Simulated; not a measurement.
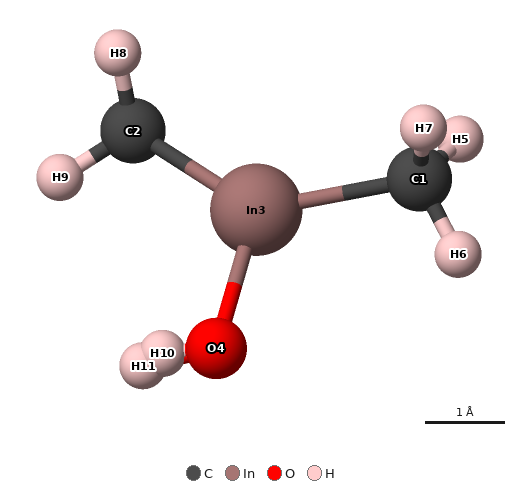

The structure (ball-and-stick view, seen at a tilt; atoms are numbered from 1 in the order of the input). Sticks mark near contacts. Bond lengths as drawn: C–H 1.11 Å, C–In 2.17 to 2.18 Å, H–H 0.31 Å, H–O 0.69 to 0.98 Å and In–O 2.04 Å.

# Single-point calculation of C₂H₇InO

- system: C₂H₇InO
- method: RKS wPBEh/def2-mTZVPP

Some settings of this run were made unusual or wrong on purpose. The geometry comes from this level: PBE-D4/def2-SVP.

## Input file
```yaml
crystal:
  periodic: [false, false, false]
  atoms:
    - {symbol: C, position_ang: [2.071201, -0.523225, -0.110646]}
    - {symbol: C, position_ang: [-1.452643, 1.437696, -0.044272]}
    - {symbol: In, position_ang: [-0.076848, -0.252620, 0.024969]}
    - {symbol: O, position_ang: [-0.921337, -2.093648, 0.287840]}
    - {symbol: H, position_ang: [2.531078, 0.195807, -0.814772]}
    - {symbol: H, position_ang: [2.270040, -1.559407, -0.443387]}
    - {symbol: H, position_ang: [2.517168, -0.376424, 0.892958]}
    - {symbol: H, position_ang: [-1.220509, 2.135841, 0.783977]}
    - {symbol: H, position_ang: [-2.500252, 1.093928, 0.048987]}
    - {symbol: H, position_ang: [-1.590983, -1.983691, 0.428751]}
    - {symbol: H, position_ang: [-1.890983, -2.033691, 0.378751]}
basis:
  gaussian: {orbitals: def2-mTZVPP}
hamiltonian: {xc: {name: wPBEh}}
scf: {omitted_lower_state_checks: [starts]}
```

Run on 2 threads of Intel Xeon, 163 GiB of memory available, shared host.

Run as:
```bash
dft run in.yaml --threads 2 --pin off --events-out ev --progress --plain --max-ram 4352MiB
```

## What the program printed
```
Functional definition: wPBEh
  name "wPBEh"
  cite "Heyd, Scuseria & Ernzerhof, J. Chem. Phys. 118, 8207 (2003) doi:10.1063/1.1564060"
  cite "Krukau, Vydrov, Izmaylov & Scuseria, J. Chem. Phys. 125, 224106 (2006) doi:10.1063/1.2404663"
  cite "Heyd & Scuseria, J. Chem. Phys. 120, 7274 (2004) doi:10.1063/1.1668634"
  cite "Ernzerhof & Perdew, J. Chem. Phys. 109, 3313 (1998) doi:10.1063/1.476928"
  cite "Perdew, Burke & Ernzerhof, Phys. Rev. Lett. 77, 3865 (1996) doi:10.1103/PhysRevLett.77.3865"
  parent pbe
  parameter a = 0.25
  parameter omega = 0.11/bohr
  exchange = wpbe_x - a*pbe_x_sr(omega) + a*exact_x_sr(omega)
  correlation = pbe_c
these checks for a lower state are left out or cut short: starts
1360 factors; their error is unknown
99 factors; integrals over basis functions are off by at most 4.5e-7 eV
mean field evaluation 1: about -9360.0108 eV, gradient 8.9e1 eV
mean field evaluation 2: about -9299.5721 eV, gradient 1.3e2 eV
mean field evaluation 4: about -9377.9161 eV, gradient 1.8e1 eV
mean field evaluation 8: about -9378.6549 eV, gradient 2.8e-1 eV
mean field evaluation 16: about -9378.7067 eV, gradient 1.1e-3 eV
mean field -9378.70669632 eV, -344.6611139741 hartree, gradient 2.9e-5 eV, S^2 0.000000; 0 other end points of the search recorded, 0 dependent functions left out
reference -9378.70676406 eV, -344.6611164633 hartree; 24, 24 occupied and 109, 109 virtual orbitals, 1360 factors
Total energy: -9378.70676406 eV, -344.6611164633 hartree
Checks for a lower state left out: starts
```

## Outcome

```tsv
quantity	value
outcome	converged
total energy	−9378.7068 eV
SCF solution under orbital rotations	stable
wall time	3 s (CPU time 5.6 s)
peak memory	0.27 GiB
```

## What went wrong

The input was spoiled on purpose: two atoms are placed far too close. The program still converged; that alone doesn't make its numbers results for the intended system.
